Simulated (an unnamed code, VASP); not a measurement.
**MgGa23N24 in two plane-wave programs**

One calculation is typed for both programs; each brings its own data sets and cutoff. How far apart do they land? The structure shown is the end of the VASP relaxation below.

Program: the unnamed code. Level of theory: plane waves, with VASP 6.6.1 beside it; single point at PBEsol. Results are calculated unless marked as measured.

## (1) Set-up

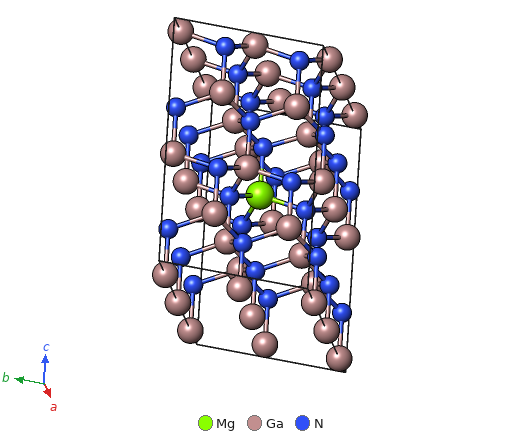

Start, viewed from a free direction; magnesium green, gallium pink, nitrogen blue. Some periodic images of atoms are drawn too.

The cell holds 48 atoms: 1 Mg, 23 Ga and 24 N. Its edges and angles: a = 9.652 Å, b = 6.435 Å, c = 10.473 Å, α = 90.0°, β = 90.0°, γ = 120.0°. It derives from GaN. Nearest the centre at fractional (0.222, 0.167, 0.250): Mg1 at 0.01 Å, N37 at 2.01 Å, N39 at 2.02 Å, N41 at 2.04 Å, N25 at 2.04 Å, Ga13 at 3.20 Å, Ga15 at 3.20 Å, Ga17 at 3.20 Å. The cell carries charge −1.

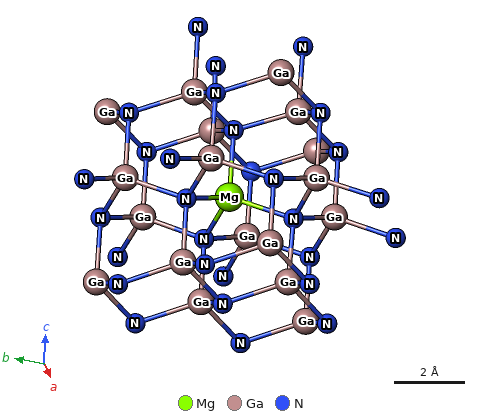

The atoms within 5 Å of the centre.

Coordinates:

```cif
data_structure
_symmetry_space_group_name_H-M 'P 1'
_symmetry_Int_Tables_number 1
_cell_length_a 9.6519
_cell_length_b 6.4346
_cell_length_c 10.4726
_cell_angle_alpha 90.000
_cell_angle_beta 90.000
_cell_angle_gamma 120.000
_cell_volume 563.28
loop_
_atom_site_label
_atom_site_type_symbol
_atom_site_fract_x
_atom_site_fract_y
_atom_site_fract_z
_atom_site_occupancy
Mg1 Mg 0.22275 0.16652 0.24877 1
Ga2 Ga 0.22186 0.16597 0.74896 1
Ga3 Ga 0.21816 0.66313 0.24713 1
Ga4 Ga 0.22214 0.66628 0.74944 1
Ga5 Ga 0.55390 0.16687 0.24840 1
Ga6 Ga 0.55563 0.16629 0.74929 1
Ga7 Ga 0.55577 0.66492 0.24812 1
Ga8 Ga 0.55585 0.66737 0.74932 1
Ga9 Ga 0.89118 0.16950 0.24825 1
Ga10 Ga 0.88883 0.16679 0.74941 1
Ga11 Ga 0.88968 0.66526 0.24790 1
Ga12 Ga 0.88869 0.66613 0.74943 1
Ga13 Ga 0.11168 0.33175 0.49894 1
Ga14 Ga 0.11074 0.33357 0.00121 1
Ga15 Ga 0.11164 0.83480 0.49872 1
Ga16 Ga 0.11044 0.83146 0.00113 1
Ga17 Ga 0.44236 0.33175 0.49936 1
Ga18 Ga 0.44513 0.33349 0.00034 1
Ga19 Ga 0.44355 0.83236 0.49779 1
Ga20 Ga 0.44379 0.83275 0.00021 1
Ga21 Ga 0.77736 0.33281 0.49835 1
Ga22 Ga 0.77741 0.33260 0.00089 1
Ga23 Ga 0.77759 0.83289 0.49823 1
Ga24 Ga 0.77750 0.83314 0.00048 1
N25 N 0.22198 0.16613 0.44413 1
N26 N 0.22201 0.16593 0.93720 1
N27 N 0.22140 0.66559 0.43740 1
N28 N 0.22268 0.66672 0.93656 1
N29 N 0.55505 0.16632 0.43778 1
N30 N 0.55575 0.16549 0.93697 1
N31 N 0.55545 0.66621 0.43759 1
N32 N 0.55575 0.66767 0.93702 1
N33 N 0.88850 0.16640 0.43781 1
N34 N 0.88804 0.16586 0.93704 1
N35 N 0.88831 0.66570 0.43743 1
N36 N 0.88758 0.66537 0.93720 1
N37 N 0.10781 0.33600 0.18562 1
N38 N 0.11048 0.33346 0.68838 1
N39 N 0.10684 0.82396 0.18575 1
N40 N 0.11031 0.83145 0.68829 1
N41 N 0.45212 0.33934 0.18518 1
N42 N 0.44552 0.33423 0.68880 1
N43 N 0.44354 0.83194 0.18824 1
N44 N 0.44444 0.83328 0.68667 1
N45 N 0.77550 0.32975 0.18843 1
N46 N 0.77758 0.33298 0.68699 1
N47 N 0.77893 0.83526 0.18825 1
N48 N 0.77803 0.83350 0.68701 1
```

## (2) VASP: relaxation, PBEsol

This run makes the geometry at which the two programs are then compared.

Lines of VASP's logs that name or quote its potential files are left out.

The input, INCAR:

```
SYSTEM = MgGa23N24
PREC = Normal
ENCUT = 400
EDIFF = 1E-05
NELM = 120
ISMEAR = 0
SIGMA = 0.05
LREAL = Auto
ALGO = Fast
GGA = PS
NELECT = 192
NBANDS = 136
LORBIT = 11
LWAVE = True
LCHARG = .FALSE.
NCORE = 8
IBRION = 2
NSW = 50
ISIF = 2
EDIFFG = -0.03
POTIM = 0.4
MAXMIX = 40
ISYM = 0
```

The input, POSCAR:

```
MgGa23N24
1.0
    9.6519319482      0.0000000000      0.0000000000
   -3.2173106494      5.5725455084      0.0000000000
    0.0000000000      0.0000000000     10.4725957030
Mg Ga N
1 23 24
Direct
    0.2247707700      0.1710898800      0.2505336600
    0.2222222200      0.1666666700      0.7495870800
    0.2215961000      0.6697951400      0.2506314400
    0.2222222200      0.6666666700      0.7495870800
    0.5529741800      0.1657896400      0.2482059900
    0.5555555600      0.1666666700      0.7495870800
    0.5526637000      0.6652820600      0.2496104000
    0.5555555600      0.6666666700      0.7495870800
    0.8770722300      0.1564971000      0.2490864300
    0.8888888900      0.1666666700      0.7495870800
    0.8888888900      0.6666666700      0.2495870800
    0.8888888900      0.6666666700      0.7495870800
    0.1065559900      0.3244608600      0.5000668000
    0.1092474500      0.3267258400      0.9976299000
    0.1091918200      0.8282472300      0.4993055700
    0.1114717500      0.8335249100      0.9981367500
    0.4478891300      0.3381309600      0.5005061900
    0.4432141900      0.3372722100      0.9981506500
    0.4444444400      0.8333333300      0.4995870800
    0.4444444400      0.8333333300      0.9995870800
    0.7777777800      0.3333333300      0.4995870800
    0.7777777800      0.3333333300      0.9995870800
    0.7777777800      0.8333333300      0.4995870800
    0.7777777800      0.8333333300      0.9995870800
    0.2210519700      0.1707164000      0.4386389500
    0.2243873000      0.1648081900      0.9336680700
    0.2222222200      0.6666666700      0.4379129200
    0.2222222200      0.6666666700      0.9379129200
    0.5555555600      0.1666666700      0.4379129200
    0.5555555600      0.1666666700      0.9379129200
    0.5555555600      0.6666666700      0.4379129200
    0.5555555600      0.6666666700      0.9379129200
    0.8888888900      0.1666666700      0.4379129200
    0.8888888900      0.1666666700      0.9379129200
    0.8888888900      0.6666666700      0.4379129200
    0.8888888900      0.6666666700      0.9379129200
    0.1163612400      0.3327341900      0.1859404400
    0.1111111100      0.3333333300      0.6879129200
    0.1112412400      0.8334073500      0.1858659200
    0.1111111100      0.8333333300      0.6879129200
    0.4464450600      0.3251251300      0.1808481100
    0.4444444400      0.3333333300      0.6879129200
    0.4444444400      0.8333333300      0.1879129200
    0.4444444400      0.8333333300      0.6879129200
    0.7777777800      0.3333333300      0.1879129200
    0.7777777800      0.3333333300      0.6879129200
    0.7777777800      0.8333333300      0.1879129200
    0.7777777800      0.8333333300      0.6879129200
```

The input, KPOINTS:

```
Automatic mesh
0
Gamma
2 2 1
0 0 0
```

The projector-augmented-wave data sets are Mg, Ga and N (PBE family, release 64).

The run is started by

```sh
$ mpirun -np 8 vasp_std
```

Numbers of over 12 decimals in the logs are rounded to 6 here.

The program printed:

```text
[banner, memory and clock lines left out]
running    8 mpi-ranks, on    1 nodes
[...]
|                                                                             |
|           W    W    AA    RRRRR   N    N  II  N    N   GGGG   !!!           |
|           W    W   A  A   R    R  NN   N  II  NN   N  G    G  !!!           |
|           W    W  A    A  R    R  N N  N  II  N N  N  G       !!!           |
|           W WW W  AAAAAA  RRRRR   N  N N  II  N  N N  G  GGG   !            |
|           WW  WW  A    A  R   R   N   NN  II  N   NN  G    G                |
|           W    W  A    A  R    R  N    N  II  N    N   GGGG   !!!           |
|                                                                             |
|     For optimal performance we recommend to set                             |
|       NCORE = 2 up to number-of-cores-per-socket                            |
|     NCORE specifies how many cores store one orbital (NPAR=cpu/NCORE).      |
|     This setting can greatly improve the performance of VASP for DFT.       |
[...]
RMM:  15    -0.307202562769E+03    0.19396E-04   -0.99454E-05  1033   0.231E-02    0.731E-03
RMM:  16    -0.307202564722E+03   -0.19529E-05   -0.33894E-05   858   0.114E-02
   1 F= -.30720256E+03 E0= -.30720256E+03  d E =-.307203E+03
[... from here on, the cycles between the ionic steps are left out ...]
   2 F= -.30781370E+03 E0= -.30781370E+03  d E =-.611139E+00
   3 F= -.30783052E+03 E0= -.30783052E+03  d E =-.627959E+00
   4 F= -.30788808E+03 E0= -.30788808E+03  d E =-.575606E-01
   5 F= -.30788808E+03 E0= -.30788808E+03  d E =-.575605E-01
   6 F= -.30790132E+03 E0= -.30790132E+03  d E =-.132334E-01
   7 F= -.30790251E+03 E0= -.30790251E+03  d E =-.144218E-01
   8 F= -.30790746E+03 E0= -.30790746E+03  d E =-.495842E-02
   9 F= -.30790760E+03 E0= -.30790760E+03  d E =-.509261E-02
  10 F= -.30790954E+03 E0= -.30790954E+03  d E =-.193717E-02
  11 F= -.30790957E+03 E0= -.30790957E+03  d E =-.197156E-02
  12 F= -.30791039E+03 E0= -.30791039E+03  d E =-.823604E-03
  13 F= -.30791039E+03 E0= -.30791039E+03  d E =-.824560E-03
  14 F= -.30791079E+03 E0= -.30791079E+03  d E =-.394000E-03
 trial-energy change:   -0.000394  1 .order   -0.000393   -0.000775   -0.000011
 step:   1.1357(harm=  1.1357)  dis= 0.00219  next Energy=  -307.910788 (dE=-0.393E-03)
 reached required accuracy - stopping structural energy minimisation
 writing wavefunctions
```

Parts of OUTCAR (step 2):

```text
  Total        0.8507956      1.3004462     -0.9830590     -0.6771990     -0.0533297      0.0058622
  in kB        2.4199901      3.6989697     -2.7961983     -1.9262148     -0.1516901      0.0166744
  external PRESSURE =       1.1075871 kB  Pullay stress =       0.0000000 kB

 POSITION                                       TOTAL-FORCE (eV/Angst)
 -----------------------------------------------------------------------------------
      1.61420      0.92796      2.60524        -0.010471      0.004675     -0.014471
      1.60744      0.92485      7.84355         0.012423      0.010098      0.002475
     -0.02787      3.69533      2.58814        -0.001039      0.002122      0.007842
      0.00048      3.71289      7.84860        -0.000022      0.006700     -0.014540
      4.80931      0.92989      2.60136         0.025698     -0.004767      0.006861
      4.82794      0.92665      7.84703         0.008620     -0.005917      0.023608
      3.22501      3.70529      2.59845         0.011146     -0.010841      0.015486
      3.21787      3.71896      7.84735         0.000544     -0.012684     -0.010955
      8.05629      0.94457      2.59978        -0.007228     -0.001943     -0.000546
      8.04236      0.92945      7.84827        -0.000091     -0.001371      0.004983
      6.44673      3.70721      2.59620        -0.020006      0.005374     -0.015856
      6.43442      3.71203      7.84849        -0.009911     -0.005432      0.001971
      0.01058      1.84868      5.22522         0.013743      0.000208      0.004793
     -0.00436      1.85885      0.01264        -0.001942     -0.004874     -0.019253
[...]
-----------------------------------------------------------------------------------
    total drift:                                0.002671     -0.111902      0.366765

  FREE ENERGIE OF THE ION-ELECTRON SYSTEM (eV)
  ---------------------------------------------------
  free  energy   TOTEN  =      -307.9107889059 eV

  energy  without entropy=     -307.9107889059  energy(sigma->0) =     -307.91078891

 reached required accuracy - stopping structural energy minimisation

[... 2 further parts left out ...]
[key lines of the parts left out:]
E-fermi :   3.1095
```

(Continued in part 2 of 2.)

[Lines on the potential files, build, host, timing and source positions are cut from VASP's logs without a mark.]

[Logs are printed without paths, hosts, clocks, repeated set-up lines and the standing remarks that a program may print on its own settings, such as how far it seeks lower states.]

[Hosts, paths, dates, database ids (printed as entryN), source tags and the programs' standing remarks are cut or masked in the printed files.]
